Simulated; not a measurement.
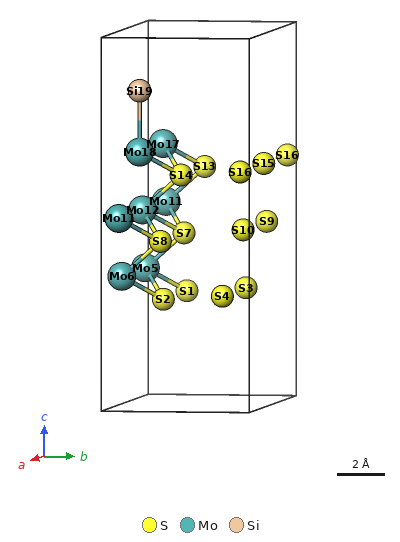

Fig. 1: The structure as given in the input (ball-and-stick view of the cell of the calculation, with the vacuum cut short, seen slightly off an axis; atoms are numbered from 1 in the order of the input). An atom can appear more than once, as a periodic image.

**Mo6SiS12: geometry relaxation (part 1 of 3)**

The run: geometry relaxation of Mo6SiS12 (slab, 19 atoms in the cell). Method and program: DFT PBE, scalar-relativistic, plane waves, PAW, spin-polarised.

The structure derives from an entry of the Crystallography Open Database. The input holds or restrains some coordinates. Forces given for the steps count only the free coordinates. It belongs to a series of runs on one base structure; here: Si at a top Mo site, atoms relaxed. Figures and captions count atoms from 1; the log counts them from 0 in places.

Log:
```
Engine: dft, x86_64-unknown-linux-gnu
Pseudopotentials: kind: paw
Pseudopotential: S, paw, valence charge 6, recommended cutoff 420 eV (normal), S.paw
Pseudopotential: Mo, paw, valence charge 14, recommended cutoff 420 eV (normal), Mo.paw
Pseudopotential: Si, paw, valence charge 4, recommended cutoff 420 eV (normal), Si.paw
Functional definition: PBE
  parameter kappa = 0.804
  parameter beta = 0.06672455060314922
  exchange = pbe_x(kappa = kappa, mu = beta*pi^2/3)
  correlation = pbe_c(beta = beta)
Crystal: 19 atoms, lattice volume = 1026.234 Å³
Basis set: ecut = 420 eV, 20047 PW (Γ), exchange–correlation on 90×90×360 points (8 copies of the dense FFT grid, shifted against one another)
Bands: 103, of which v1, the nominal top of the filled ones, is band 80 counted from 1 (79 counted from 0)
Symmetry: 1 space group operations
k-points: 10 of 16 (time reversal used)
Non-local potential: S, projectors of the file, l = 0: 2, l = 1: 2, l = 2: 2
Non-local potential: Mo, projectors of the file, l = 0: 3, l = 1: 2, l = 2: 2, l = 3: 1
Non-local potential: Si, projectors of the file, l = 0: 2, l = 1: 2, l = 2: 2
PAW form: soft (Blöchl's): semilocal exchange-correlation on the pseudo side does not see the compensation charge
PAW one-centre angular grid: S, 110 points (default); XC on 64 Gauss nodes
PAW one-centre angular grid: Mo, 590 points (default); XC on 64 Gauss nodes
PAW one-centre angular grid: Si, 110 points (default); XC on 64 Gauss nodes
Initial density: superposition of atomic densities (neutral atoms: chi_scale 0, normalization atom)
Starting moments: Σ|m| = 8 μB on 7 of 19 sites
Initial wavefunctions: pseudopotential atomic-orbital guess
Functional: x = pbe(κ = 0.804, μ = 0.2195149727645171), c = pbe(β = 0.06672455060314922)
SCF iter   1: F=—  HF=-41210.477115 eV  |F-HF|=—  |Δ(HF+E_count)|=         —  Δρ=2.69e-2 (↑2.69e-2 ↓2.01e-2)  dr2=5.91e1  dr2_m=5.04e-1  M=3.298 μB ∫|m|=4.803 μB  β_m=0.51  ethr=3.10e-3  p=-0.000 e·Å  D=-1.49e-7 V/Å  ΔV_dip=0.00 eV  dr2_dipole=1.56e1  V_vac-E_F(+/−)=5.96/5.96 eV  ⟨swp⟩=8.8  Hψ=10491  notcnv=0
Mixer restart at iter 1: flushing history
efield: sawtooth ramp at fractional position 0.9800 (placed from the atoms, in the widest stretch of the axis that holds none; the zero of the levels goes with the place), width 0.0400; the density the first Hamiltonian is built on has a dipole p = -0.000 e·Å; the dipole correction subtracts the counter field D = -1.49e-7 V/Å, which shifts the + side's vacuum level by +0.00 eV against the − side's; the planar-averaged density in the ramp window peaks in size at 2.0e-6 e/Å³
preconditioner: auto → LDOS  [metal: Δε(μ)=0.010 eV  Ē_g=8.089 eV  σ=0.050 eV  W_gap=0.11  n_scr=120 (ndim 8)  ℏωp=12.3 eV  f_vac=0.584  D(μ)=10.12/eV (n_scr^D=44)]
spin=Collinear: LDOS preconditioning applied to the charge; magnetization (m = ρ↑ − ρ↓) channel mixes plain (no charge-response kernel on spin).
SCF iter   2: F=—  HF=-41203.579868 eV  |F-HF|=—  |Δ(HF+E_count)|=    6.90e0  Δρ=1.52e-2 (↑1.52e-2 ↓1.15e-2)  dr2=2.32e1  dr2_m=1.59e-1  M=2.922 μB ∫|m|=4.395 μB  β_m=0.45  ethr=3.10e-3  p=0.130 e·Å  D=2.28e-2 V/Å  ΔV_dip=-0.60 eV  dr2_dipole=8.07e0  V_vac-E_F(+/−)=5.44/6.04 eV  ⟨swp⟩=3.0  Hψ=3958  notcnv=0  defer=338
density mixer auto → msr1: a metal under ldos (density of states about μ 0.74 of a free-electron gas's, 120 screened modes)
SCF iter   3: F=—  HF=-41202.628352 eV  |F-HF|=—  |Δ(HF+E_count)|=   9.52e-1  Δρ=1.03e-2 (↑8.53e-3 ↓1.03e-2)  dr2=3.85e1  dr2_m=1.05e-1  M=1.353 μB ∫|m|=2.763 μB  β_m=0.38  ethr=3.10e-3  p=0.581 e·Å  D=1.02e-1 V/Å  ΔV_dip=-2.69 eV  dr2_dipole=1.62e1  V_vac-E_F(+/−)=3.99/6.68 eV  ⟨swp⟩=3.1  Hψ=3674  notcnv=0  defer=346
SCF iter   4: F=—  HF=-41202.027369 eV  |F-HF|=—  |Δ(HF+E_count)|=   6.01e-1  Δρ=6.51e-3 (↑5.12e-3 ↓6.51e-3)  dr2=1.11e1  dr2_m=7.51e-2  M=1.235 μB ∫|m|=2.764 μB  β_m=0.69  ethr=3.10e-3  p=0.452 e·Å  D=7.97e-2 V/Å  ΔV_dip=-2.09 eV  dr2_dipole=4.56e0  V_vac-E_F(+/−)=4.27/6.36 eV  ⟨swp⟩=1.9  Hψ=2410  notcnv=0  defer=332
SCF iter   5: F=—  HF=-41202.142828 eV  |F-HF|=—  |Δ(HF+E_count)|=   1.15e-1  Δρ=2.56e-3 (↑2.56e-3 ↓1.72e-3)  dr2=7.54e-1  dr2_m=2.52e-2  M=0.416 μB ∫|m|=2.419 μB  β_m=0.68  ethr=3.10e-3  p=0.322 e·Å  D=5.69e-2 V/Å  ΔV_dip=-1.49 eV  dr2_dipole=3.11e-1  V_vac-E_F(+/−)=4.67/6.16 eV  ⟨swp⟩=2.0  Hψ=2640  notcnv=0  defer=334
SCF iter   6: F=—  HF=-41202.196068 eV  |F-HF|=—  |Δ(HF+E_count)|=   5.32e-2  Δρ=1.16e-3 (↑1.16e-3 ↓9.90e-4)  dr2=6.97e-2  dr2_m=8.68e-3  M=0.131 μB ∫|m|=2.163 μB  β_m=0.82  ethr=4.71e-4  p=0.278 e·Å  D=4.91e-2 V/Å  ΔV_dip=-1.29 eV  dr2_dipole=2.98e-2  V_vac-E_F(+/−)=4.76/6.05 eV  ⟨swp⟩=2.1  Hψ=2437  notcnv=0  defer=348
SCF iter   7: F=—  HF=-41202.224397 eV  |F-HF|=—  |Δ(HF+E_count)|=         —  Δρ=8.44e-4 (↑8.44e-4 ↓6.96e-4)  dr2=8.83e-3  dr2_m=4.70e-3  M=0.004 μB ∫|m|=1.886 μB  β_m=0.82  ethr=4.36e-5  p=0.259 e·Å  D=4.58e-2 V/Å  ΔV_dip=-1.20 eV  dr2_dipole=1.35e-5  V_vac-E_F(+/−)=4.80/6.00 eV  ⟨swp⟩=2.0  Hψ=3285  notcnv=0  defer=350
SCF iter   8: F=—  HF=-41202.225174 eV  |F-HF|=—  |Δ(HF+E_count)|=   7.77e-4  Δρ=4.96e-4 (↑4.96e-4 ↓3.72e-4)  dr2=7.62e-3  dr2_m=1.54e-3  M=-0.012 μB ∫|m|=1.859 μB  β_m=0.91  ethr=5.52e-6  p=0.248 e·Å  D=4.37e-2 V/Å  ΔV_dip=-1.15 eV  dr2_dipole=3.39e-3  V_vac-E_F(+/−)=4.83/5.97 eV  ⟨swp⟩=2.1  Hψ=3639  notcnv=0  defer=345
SCF iter   9: F=—  HF=-41202.225800 eV  |F-HF|=—  |Δ(HF+E_count)|=   6.26e-4  Δρ=3.30e-4 (↑3.30e-4 ↓2.47e-4)  dr2=8.29e-3  dr2_m=4.67e-4  M=-0.017 μB ∫|m|=1.875 μB  β_m=0.78  ethr=4.76e-6  p=0.253 e·Å  D=4.47e-2 V/Å  ΔV_dip=-1.17 eV  dr2_dipole=1.47e-3  V_vac-E_F(+/−)=4.82/5.99 eV  ⟨swp⟩=2.0  Hψ=3071  notcnv=0  defer=345
SCF iter  10: F=—  HF=-41202.225735 eV  |F-HF|=—  |Δ(HF+E_count)|=   6.43e-5  Δρ=1.73e-4 (↑1.66e-4 ↓1.73e-4)  dr2=1.52e-3  dr2_m=2.08e-4  M=-0.032 μB ∫|m|=1.906 μB  β_m=0.72  ethr=4.76e-6  p=0.256 e·Å  D=4.52e-2 V/Å  ΔV_dip=-1.18 eV  dr2_dipole=5.40e-4  V_vac-E_F(+/−)=4.81/5.99 eV  ⟨swp⟩=2.0  Hψ=2941  notcnv=0  defer=345
SCF iter  11: F=—  HF=-41202.225839 eV  |F-HF|=—  |Δ(HF+E_count)|=   1.04e-4  Δρ=1.20e-4 (↑8.22e-5 ↓1.20e-4)  dr2=4.55e-4  dr2_m=8.18e-5  M=-0.046 μB ∫|m|=1.930 μB  β_m=0.79  ethr=9.49e-7  p=0.257 e·Å  D=4.54e-2 V/Å  ΔV_dip=-1.19 eV  dr2_dipole=1.10e-4  V_vac-E_F(+/−)=4.81/6.00 eV  ⟨swp⟩=2.0  Hψ=3394  notcnv=0  defer=345
SCF iter  12: F=—  HF=-41202.225948 eV  |F-HF|=—  |Δ(HF+E_count)|=   1.09e-4  Δρ=7.35e-5 (↑6.08e-5 ↓7.35e-5)  dr2=1.85e-4  dr2_m=3.00e-5  M=-0.061 μB ∫|m|=1.965 μB  β_m=0.74  ethr=2.84e-7  p=0.258 e·Å  D=4.56e-2 V/Å  ΔV_dip=-1.19 eV  dr2_dipole=7.85e-6  V_vac-E_F(+/−)=4.81/6.00 eV  ⟨swp⟩=2.0  Hψ=3685  notcnv=0  defer=345
SCF iter  13: F=—  HF=-41202.225959 eV  |F-HF|=—  |Δ(HF+E_count)|=   1.09e-5  Δρ=4.00e-5 (↑4.00e-5 ↓3.71e-5)  dr2=1.25e-4  dr2_m=8.98e-6  M=-0.068 μB ∫|m|=1.988 μB  β_m=0.79  ethr=1.16e-7  p=0.259 e·Å  D=4.56e-2 V/Å  ΔV_dip=-1.20 eV  dr2_dipole=3.65e-5  V_vac-E_F(+/−)=4.81/6.00 eV  ⟨swp⟩=2.5  Hψ=4091  notcnv=0  defer=345
SCF iter  14: F=—  HF=-41202.225967 eV  |F-HF|=—  |Δ(HF+E_count)|=   8.48e-6  Δρ=2.78e-5 (↑1.97e-5 ↓2.78e-5)  dr2=7.49e-5  dr2_m=2.93e-6  M=-0.069 μB ∫|m|=1.994 μB  β_m=0.76  ethr=7.79e-8  p=0.258 e·Å  D=4.56e-2 V/Å  ΔV_dip=-1.19 eV  dr2_dipole=2.17e-5  V_vac-E_F(+/−)=4.81/6.00 eV  ⟨swp⟩=2.0  Hψ=2928  notcnv=0  defer=345
SCF iter  15: F=—  HF=-41202.225969 eV  |F-HF|=—  |Δ(HF+E_count)|=   1.27e-6  Δρ=8.51e-6 (↑8.51e-6 ↓7.48e-6)  dr2=7.20e-6  dr2_m=2.38e-7  M=-0.068 μB ∫|m|=2.000 μB  β_m=0.72  ethr=4.68e-8  p=0.258 e·Å  D=4.55e-2 V/Å  ΔV_dip=-1.19 eV  dr2_dipole=2.22e-6  V_vac-E_F(+/−)=4.81/6.00 eV  ⟨swp⟩=2.1  Hψ=2917  notcnv=0  defer=345
SCF iter  16: F=-41202.225968 eV  HF=-41202.225969 eV  |F-HF|=9.24e-7  |Δ(HF+E_count)|=   4.40e-7  Δρ=4.59e-6 (↑4.59e-6 ↓3.50e-6)  dr2=1.10e-6  dr2_m=7.02e-8  M=-0.068 μB ∫|m|=2.001 μB  ethr=4.50e-9  p=0.258 e·Å  D=4.55e-2 V/Å  ΔV_dip=-1.19 eV  dr2_dipole=1.20e-7  V_vac-E_F(+/−)=4.81/6.00 eV  ⟨swp⟩=11.9  Hψ=10631  notcnv=0
WARN: the starting moments were not kept: 1 of 7 ended reversed and 6 kept their direction, counting a site from 0.1 of the cell's largest site moment. The largest reversed, site 16 (counted from 0, in the order of the report's site_moments_mub), started with +1.0 μB and closes at -1.3e-1 μB in its sphere. The net magnetisation is 6.7e-2 μB in size, at most 0.1 of the 8 μB that the starting moments add up to as vectors. The SCF closed on another magnetic arrangement than the starting moments describe; that does not show which of the two is lower. To try another start: change the starting moments (crystal.atoms[].spin, magnetization.per_species, magnetization.initial_magnetization, or on a non-collinear deck that types none of these the spinor_matrix: blocks that start its atoms; where the total moment is fixed, keep their sum and leave initial_magnetization as it is; typed ones take the place of any that the run laid by itself, positive ones on a crystal's lanthanoids without a Hubbard term where scf.initial_density.shell_occupations: [] is typed); see also scf.mixing.spin_hold.
SCF 1 converged in 16 iterations: F = -41202.225968 eV  dr2 = 1.10e-6
  greatest PAW one-centre occupation: 0.998 electrons in one spin orbital (limit 2), on the Mo atom at site 17 (counted from 0), in its partial waves of l = 0
relax step   1: F+E_penalty+E_count = -41202.22596811 eV  Δ(F+E_penalty+E_count) = +0.000e0 eV  max|allowed force component| = 2.102e0 eV/Å  Δτ_max = 0.0000 Å  (16 SCF iters, dr2 threshold 4.00e-5 eV, accepted)
Initial density: handed on by an earlier stage of this run
Starting moments: Σ|m| = 8 μB on 7 of 19 sites; this step starts from the density that it was given
Initial wavefunctions: those handed on with the density
iter 1 solved again at ethr=1.70e-4 eV; its pass at ethr=3.10e-3 eV (dr2=2.72e-1 eV) is discarded
SCF iter   1: F=—  HF=-41202.844142 eV  |F-HF|=—  |Δ(HF+E_count)|=         —  Δρ=2.38e-3 (↑2.29e-3 ↓2.38e-3)  dr2=2.81e-1  dr2_m=1.62e-2  M=-0.047 μB ∫|m|=1.998 μB  β_m=0.94  ethr=1.70e-4  p=0.258 e·Å  D=4.55e-2 V/Å  ΔV_dip=-1.19 eV  dr2_dipole=4.97e-2  V_vac-E_F(+/−)=4.85/6.04 eV  ⟨swp⟩=2.2  Hψ=6733  notcnv=0  defer=328
efield: sawtooth ramp at fractional position 0.9800 (handed on by an earlier solve), width 0.0400; the density the first Hamiltonian is built on has a dipole p = 0.258 e·Å; the dipole correction subtracts the counter field D = 4.55e-2 V/Å, which shifts the + side's vacuum level by -1.19 eV against the − side's; the planar-averaged density in the ramp window peaks in size at 1.6e-6 e/Å³
preconditioner: auto → LDOS  [metal: Δε(μ)=0.008 eV  Ē_g=7.333 eV  σ=0.050 eV  W_gap=0.09  n_scr=120 (ndim 8)  ℏωp=12.3 eV  f_vac=0.595  D(μ)=8.10/eV (n_scr^D=28)]
spin=Collinear: LDOS preconditioning applied to the charge; magnetization (m = ρ↑ − ρ↓) channel mixes plain (no charge-response kernel on spin).
SCF iter   2: F=—  HF=-41202.903831 eV  |F-HF|=—  |Δ(HF+E_count)|=   5.97e-2  Δρ=1.35e-3 (↑1.27e-3 ↓1.35e-3)  dr2=8.95e-2  dr2_m=1.52e-3  M=-0.009 μB ∫|m|=1.950 μB  β_m=0.43  ethr=1.70e-4  p=0.252 e·Å  D=4.45e-2 V/Å  ΔV_dip=-1.17 eV  dr2_dipole=1.58e-2  V_vac-E_F(+/−)=4.87/6.03 eV  ⟨swp⟩=2.4  Hψ=3080  notcnv=0  defer=328
density mixer auto → msr1: a metal under ldos (density of states about μ 1.00 of a free-electron gas's, 120 screened modes)
SCF iter   3: F=—  HF=-41202.927269 eV  |F-HF|=—  |Δ(HF+E_count)|=   2.34e-2  Δρ=6.81e-4 (↑6.36e-4 ↓6.81e-4)  dr2=4.94e-3  dr2_m=2.44e-3  M=0.042 μB ∫|m|=1.918 μB  β_m=0.60  ethr=5.60e-5  p=0.243 e·Å  D=4.29e-2 V/Å  ΔV_dip=-1.12 eV  dr2_dipole=2.80e-5  V_vac-E_F(+/−)=4.89/6.01 eV  ⟨swp⟩=2.1  Hψ=3347  notcnv=0  defer=330
SCF iter   4: F=—  HF=-41202.932095 eV  |F-HF|=—  |Δ(HF+E_count)|=   4.83e-3  Δρ=2.49e-4 (↑2.26e-4 ↓2.49e-4)  dr2=1.88e-3  dr2_m=2.91e-4  M=0.031 μB ∫|m|=1.911 μB  β_m=0.63  ethr=3.09e-6  p=0.241 e·Å  D=4.25e-2 V/Å  ΔV_dip=-1.11 eV  dr2_dipole=6.62e-5  V_vac-E_F(+/−)=4.89/6.01 eV  ⟨swp⟩=3.0  Hψ=3620  notcnv=0  defer=326
SCF iter   5: F=—  HF=-41202.932854 eV  |F-HF|=—  |Δ(HF+E_count)|=   7.59e-4  Δρ=8.96e-5 (↑7.07e-5 ↓8.96e-5)  dr2=1.52e-4  dr2_m=4.38e-5  M=0.030 μB ∫|m|=1.904 μB  β_m=0.69  ethr=1.17e-6  p=0.241 e·Å  D=4.24e-2 V/Å  ΔV_dip=-1.11 eV  dr2_dipole=2.79e-5  V_vac-E_F(+/−)=4.90/6.01 eV  ⟨swp⟩=2.4  Hψ=2988  notcnv=0  defer=326
SCF iter   6: F=—  HF=-41202.932991 eV  |F-HF|=—  |Δ(HF+E_count)|=   1.37e-4  Δρ=5.74e-5 (↑3.98e-5 ↓5.74e-5)  dr2=7.15e-5  dr2_m=1.66e-5  M=0.030 μB ∫|m|=1.901 μB  β_m=0.84  ethr=9.49e-8  p=0.240 e·Å  D=4.23e-2 V/Å  ΔV_dip=-1.11 eV  dr2_dipole=1.51e-7  V_vac-E_F(+/−)=4.90/6.01 eV  ⟨swp⟩=3.0  Hψ=4120  notcnv=0  defer=326
SCF iter   7: F=—  HF=-41202.933116 eV  |F-HF|=—  |Δ(HF+E_count)|=   1.24e-4  Δρ=3.63e-5 (↑3.63e-5 ↓3.55e-5)  dr2=9.59e-5  dr2_m=5.10e-6  M=0.027 μB ∫|m|=1.894 μB  β_m=0.89  ethr=4.47e-8  p=0.240 e·Å  D=4.24e-2 V/Å  ΔV_dip=-1.11 eV  dr2_dipole=5.16e-6  V_vac-E_F(+/−)=4.90/6.01 eV  ⟨swp⟩=13.7  Hψ=10833  notcnv=0
iter 8 did not close the SCF: its close was put off for a magnetic moment that had not settled (scf_convergence_deferred on its scf_iter line)
SCF iter   8: F=-41202.933092 eV  HF=-41202.933154 eV  |F-HF|=6.23e-5  |Δ(HF+E_count)|=   3.79e-5  Δρ=3.43e-5 (↑2.11e-5 ↓3.43e-5)  dr2=7.44e-5  dr2_m=2.27e-6  M=0.024 μB ∫|m|=1.887 μB  β_m=0.80  ethr=4.47e-8  p=0.241 e·Å  D=4.24e-2 V/Å  ΔV_dip=-1.11 eV  dr2_dipole=6.59e-10  V_vac-E_F(+/−)=4.89/6.01 eV  ⟨swp⟩=5.0  Hψ=8748  notcnv=0
iter 9 did not close the SCF: its close was put off for a magnetic moment that had not settled (scf_convergence_deferred on its scf_iter line)
SCF iter   9: F=-41202.933157 eV  HF=-41202.933162 eV  |F-HF|=5.10e-6  |Δ(HF+E_count)|=   8.08e-6  Δρ=1.07e-5 (↑9.78e-6 ↓1.07e-5)  dr2=6.71e-6  dr2_m=5.45e-7  M=0.022 μB ∫|m|=1.884 μB  β_m=0.79  ethr=4.47e-8  p=0.241 e·Å  D=4.25e-2 V/Å  ΔV_dip=-1.11 eV  dr2_dipole=1.05e-6  V_vac-E_F(+/−)=4.89/6.01 eV  ⟨swp⟩=4.8  Hψ=8121  notcnv=0
SCF iter  10: F=-41202.933165 eV  HF=-41202.933166 eV  |F-HF|=1.03e-7  |Δ(HF+E_count)|=   3.61e-6  Δρ=4.44e-6 (↑4.44e-6 ↓3.91e-6)  dr2=7.62e-7  dr2_m=8.94e-8  M=0.021 μB ∫|m|=1.881 μB  ethr=4.19e-9  p=0.241 e·Å  D=4.24e-2 V/Å  ΔV_dip=-1.11 eV  dr2_dipole=2.52e-8  V_vac-E_F(+/−)=4.89/6.01 eV  ⟨swp⟩=3.0  Hψ=7233  notcnv=0
the starting moments were not kept: 1 of 7 ended reversed and 6 kept their direction, counting a site from 0.1 of the cell's largest site moment. The largest reversed, site 16 (counted from 0, in the order of the report's site_moments_mub), started with +1.0 μB and closes at -1.1e-1 μB in its sphere. The net magnetisation is 2.1e-2 μB in size, at most 0.1 of the 8 μB that the starting moments add up to as vectors.
SCF 2 converged in 10 iterations: F = -41202.933165 eV  dr2 = 7.62e-7
[... from here on the iterations of each SCF are left out, up to the last one ...]
```

Time and hardware: the PBE relaxation behind this (19 atoms in its input) took 31 min of wall time on 4 threads of AMD EPYC 7R43 (Zen 3), with a peak memory of 3.5 GiB. The command was `dft run input.yaml --threads 4 --pin off --max-ram 8847MiB --backend cpu --events-out ev --progress --plain --runs-dir out`. The host was shared, and the program was a development build.
